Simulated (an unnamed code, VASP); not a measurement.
# Te2Mo: VASP beside the unnamed code, part 4 of 4

Aim: how closely do two programs agree when they are given the same cell, functional and k mesh?

VASP 6.6.1 and the unnamed code.

So far. Step 5 (VASP: band structure, r2SCAN, DFT+U): The run ends at a pressure of 3.84 GPa, with forces up to 0.33 eV/Å. Step 8 (VASP: band structure, r2SCAN, spin-orbit coupling): The run ends at a pressure of 3.17 GPa, with forces up to 0.23 eV/Å.

### 9. The unnamed code: band structure, r2SCAN, spin-orbit coupling

Level of this step: the unnamed code beside VASP: Kohn-Sham DFT, plane waves, r2SCAN, spin-orbit coupling (unnamed code).

The same cell, functional, mesh and smearing now go to the unnamed code, which takes its cutoff from its data sets.

Contents of input.yaml:

```yaml
crystal:
  lattice:
    - [3.5182, 0.0, 0.0]
    - [-1.7591, 3.0468505756, 0.0]
    - [0.0, 0.0, 13.9736]
  atoms:
    - { symbol: Te, position: [0.6666666667, 0.3333333333, 0.3777982746] }
    - { symbol: Te, position: [0.3333333333, 0.6666666667, 0.8777982746] }
    - { symbol: Te, position: [0.6666666667, 0.3333333333, 0.1222017254] }
    - { symbol: Te, position: [0.3333333333, 0.6666666667, 0.6222017254] }
    - { symbol: Mo, position: [0.6666666667, 0.3333333333, 0.75] }
    - { symbol: Mo, position: [0.3333333333, 0.6666666667, 0.25] }
hamiltonian:
  xc: r2scan
  pseudopotentials: { kind: paw_fr }
magnetization:
  noncollinear: true
  spin_orbit: true
kpoints:
  mp_grid: { grid: [8, 8, 2] }
  band_path:
    path:
      - [0.0, 0.0, 0.0]
      - [0.14286, 0.0, 0.0]
      - [0.28571, 0.0, 0.0]
      - [0.5, 0.0, 0.0]
      - [0.47619, 0.04762, 0.0]
      - [0.40476, 0.19048, 0.0]
      - [0.35714, 0.28571, 0.0]
      - [0.28571, 0.28571, 0.0]
      - [0.19048, 0.19048, 0.0]
      - [0.04762, 0.04762, 0.0]
      - [0.0, 0.0, 0.0]
      - [0.0, 0.0, 0.14286]
      - [0.0, 0.0, 0.35714]
      - [0.0, 0.0, 0.5]
      - [0.14286, 0.0, 0.5]
      - [0.28571, 0.0, 0.5]
      - [0.5, 0.0, 0.5]
      - [0.47619, 0.04762, 0.5]
      - [0.40476, 0.19048, 0.5]
      - [0.35714, 0.28571, 0.5]
      - [0.33333, 0.33333, 0.5]
      - [0.19048, 0.19048, 0.5]
      - [0.09524, 0.09524, 0.5]
      - [0.5, 0.0, 0.5]
      - [0.5, 0.0, 0.35714]
      - [0.5, 0.0, 0.14286]
      - [0.5, 0.0, 0.0]
      - [0.33333, 0.33333, 0.14286]
      - [0.33333, 0.33333, 0.28571]
      - [0.33333, 0.33333, 0.5]
    npoints: 1
scf:
  occupations: { method: gaussian, width: 0.03 }
  n_extra_bands: 18
output:
  forces: true
  stress: true
  eigenvalues: true
```

Run with:

```bash
$ dft run input.yaml --threads 4 --pin off --max-ram 9216MiB --backend cpu --events-out ev --progress --plain --runs-dir out
```

Numbers of over 12 decimals in the logs are rounded to 6 here.

The log of the run:

```text
[...]
non-collinear run that drives no moment, with spin-orbit: no starting moment large enough to seed its density (crystal.atoms[].spin), no starting occupations that ask for one, no magnetisation constraint and no magnetic field, so the semilocal B_xc is pinned to zero
Crystal: 6 atoms, lattice volume = 149.789 Å³
[...]
k-point 1: bands = [... 88 lower, 12.3045, 12.3045, 12.3045, 12.3045, 15.1343, 15.1343, 15.1343, 15.1343, ... 14 higher]
  k-point 2: bands = [... 88 lower, 12.1496, 12.1496, 12.1862, 12.1862, 14.7346, 14.7346, 14.7895, 14.7895, ... 14 higher]
  k-point 19: bands = [... 88 lower, 11.9849, 11.9849, 12.1828, 12.1828, 13.5286, 13.5286, 13.5507, 13.5507, ... 14 higher]
[key lines of the parts left out:]
SCF converged after 9 iterations
Magnetization: |M| = 0.0000 μB,  M = (+0.0000, +0.0000, +0.0000) μB
Free energy (F): -37859.165486 eV
Fermi energy:    12.879757 eV
P = ⅓ Tr σ = 3.3196 GPa (33.196 kbar)
```

It took 89 s on 4 threads of Arm Neoverse V2, shared host; peak memory 2 GiB; 5.9 min of CPU time.

### 10. Side by side

What differs besides the data sets and the points named for the pairs above, as far as they apply: spin-orbit coupling enters by fully relativistic files in the unnamed code and inside the spheres in VASP; the data sets hold 92 valence electrons in the unnamed code (fully relativistic PAW (standard-fr) files) and 52 in VASP. Total energies have different zeros and are not compared.

Both answers:

| quantity | unnamed code | VASP | difference |
| --- | --- | --- | --- |
| pressure (GPa) | 3.32 | 3.17 | +0.15 |
| gap over the path points (eV) | 0.826 | 0.820 | +0.007 |

Forces (eV/Å; atoms numbered as in POSCAR):

| atom | unnamed code x, y, z | VASP x, y, z |
| --- | --- | --- |
| Te1 | 0.000, 0.000, 0.191 | 0.000, 0.000, 0.226 |
| Te2 | 0.000, 0.000, 0.191 | 0.000, 0.000, 0.226 |
| Te3 | 0.000, 0.000, -0.191 | 0.000, 0.000, -0.226 |
| Te4 | 0.000, 0.000, -0.191 | 0.000, 0.000, -0.226 |
| Mo5 | 0.000, 0.000, 0.000 | 0.000, 0.000, 0.000 |
| Mo6 | 0.000, 0.000, 0.000 | 0.000, 0.000, 0.000 |

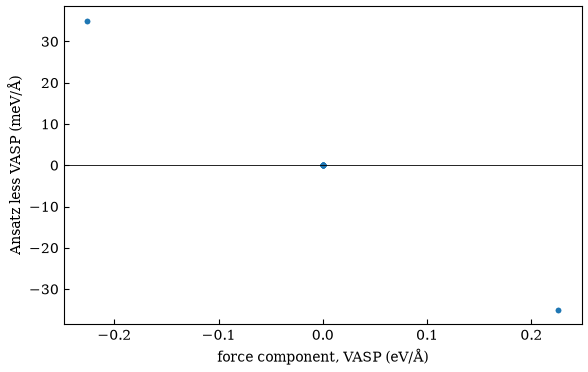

Difference of the force components against their size.

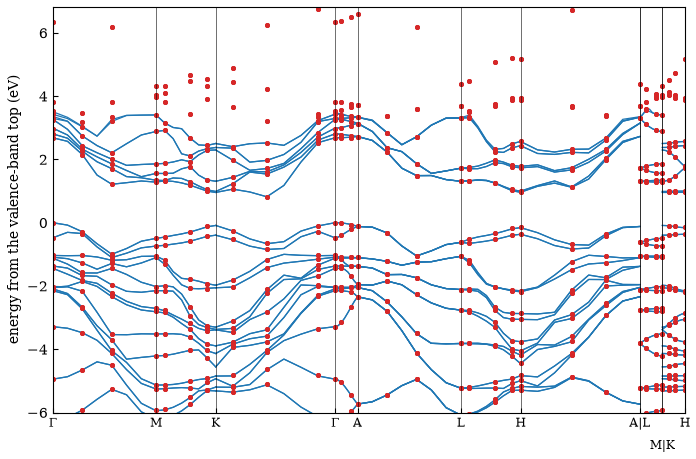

Bands from VASP (lines) and levels from the unnamed code (dots). Dots without a line are higher empty bands that the VASP plot leaves out.

Levels at points of the path, from each program's valence-band top (eV; 8 filled, then empty):

```
k (reciprocal lattice)                                                                        unnamed                                                                           VASP
     0.000 0.000 0.000    -1.07 -1.07 -1.02 -1.02 -0.48 -0.48 0.00 0.00 2.67 2.67 2.79 2.79 2.97 2.97    -1.09 -1.09 -1.03 -1.03 -0.48 -0.48 0.00 0.00 2.68 2.68 2.81 2.81 2.99 2.99
     0.143 0.000 0.000  -1.26 -1.26 -1.03 -1.03 -0.34 -0.34 -0.29 -0.29 2.15 2.15 2.26 2.26 2.32 2.32  -1.27 -1.27 -1.04 -1.04 -0.34 -0.34 -0.28 -0.28 2.15 2.15 2.26 2.26 2.33 2.33
     0.286 0.000 0.000  -1.28 -1.28 -1.18 -1.18 -1.10 -1.10 -0.99 -0.99 1.22 1.22 1.71 1.71 1.86 1.86  -1.29 -1.29 -1.19 -1.19 -1.10 -1.10 -1.00 -1.00 1.22 1.22 1.71 1.71 1.86 1.86
     0.500 0.000 0.000  -1.10 -1.10 -1.05 -1.05 -0.73 -0.73 -0.49 -0.49 1.29 1.29 1.35 1.35 1.56 1.56  -1.10 -1.10 -1.06 -1.06 -0.74 -0.74 -0.49 -0.49 1.28 1.28 1.34 1.34 1.56 1.56
     0.476 0.048 0.000  -1.30 -1.30 -1.17 -1.17 -0.71 -0.71 -0.45 -0.45 1.33 1.33 1.34 1.34 1.56 1.56  -1.31 -1.31 -1.18 -1.18 -0.71 -0.71 -0.46 -0.46 1.32 1.32 1.33 1.33 1.56 1.56
     0.405 0.190 0.000  -2.08 -2.08 -1.79 -1.79 -0.57 -0.57 -0.28 -0.28 1.19 1.19 1.30 1.30 1.77 1.77  -2.08 -2.08 -1.79 -1.79 -0.58 -0.58 -0.29 -0.29 1.19 1.19 1.30 1.30 1.77 1.77
     0.357 0.286 0.000  -2.08 -2.08 -1.93 -1.93 -0.42 -0.42 -0.12 -0.12 1.01 1.01 1.05 1.05 1.36 1.36  -2.08 -2.08 -1.93 -1.93 -0.43 -0.43 -0.13 -0.13 1.00 1.00 1.04 1.04 1.35 1.35
     0.286 0.286 0.000  -2.04 -2.04 -1.82 -1.82 -0.53 -0.53 -0.25 -0.25 1.07 1.07 1.24 1.24 1.44 1.44  -2.03 -2.03 -1.81 -1.81 -0.54 -0.54 -0.26 -0.26 1.06 1.06 1.23 1.23 1.43 1.43
     0.190 0.190 0.000  -1.43 -1.43 -1.17 -1.17 -0.84 -0.84 -0.65 -0.65 0.83 0.83 1.54 1.54 1.61 1.61  -1.42 -1.42 -1.17 -1.17 -0.85 -0.85 -0.66 -0.66 0.82 0.82 1.54 1.54 1.61 1.61
     0.048 0.048 0.000  -1.14 -1.14 -1.03 -1.03 -0.28 -0.28 -0.10 -0.10 2.52 2.52 2.60 2.60 2.70 2.70  -1.15 -1.15 -1.04 -1.04 -0.27 -0.27 -0.10 -0.10 2.53 2.53 2.61 2.61 2.71 2.71
```

The forces differ by 17 meV/Å r.m.s., which is 15.5 % of the r.m.s. force of 0.11 eV/Å (both taken over all components). Among the levels compared (up to four filled and three empty ones at each point), filled levels agree within 17 meV and empty ones within 18 meV. The unnamed code's pressure holds a Pulay correction of 0.03 GPa; VASP's holds none.

### 11. Looking for the cause

The difference is large enough to ask for its cause, so further runs change the set-up of one program at a time, as the table lists.

| run | r.m.s. force difference (meV/Å) |
| --- | --- |
| as above | 17 |
| cores kept as stored, as VASP does | 17 |
| unnamed code's larger PAW set (cutoff 640 eV) | 16 |
| norm-conserving potentials (cutoff 1230 eV) | 15 |

Wall times of the further runs, in the table's order: the unnamed code 89 s, the unnamed code 2.8 min and the unnamed code 5.8 min, on 4 threads of Arm Neoverse V2, shared host.

### 12. Results

```
difference in gap over the path points (band structure, LDA, DFT+U)    : 0.074 eV
difference in gap over the path points (band structure, r2SCAN, DFT+U) : 0.050 eV
r.m.s. force difference (band structure, r2SCAN, spin-orbit coupling)  : 17 meV/Å
```

What this shows: The r.m.s. force difference is 17 meV/Å (band structure, r2SCAN, spin-orbit coupling), beyond the 12 meV/Å picked in this series as the mark of a large difference. For band structure, r2SCAN, spin-orbit coupling: no further run halves the r.m.s. force difference; only the unnamed code's side was varied, and the unnamed code's runs with other potentials lie closer to each other than to VASP, which for this quantity points to VASP's side; this was not tested here. 1 further run on this material is not shown. How closely two codes agree says nothing of how well the functional describes the real material.

[Lines on the potential files, build, host, timing and source positions are cut from VASP's logs without a mark.]

[Logs are printed without paths, hosts, clocks, repeated set-up lines and the standing remarks that a program may print on its own settings, such as how far it seeks lower states.]

[Hosts, paths, dates, database ids (printed as entryN), source tags and the programs' standing remarks are cut or masked in the printed files.]
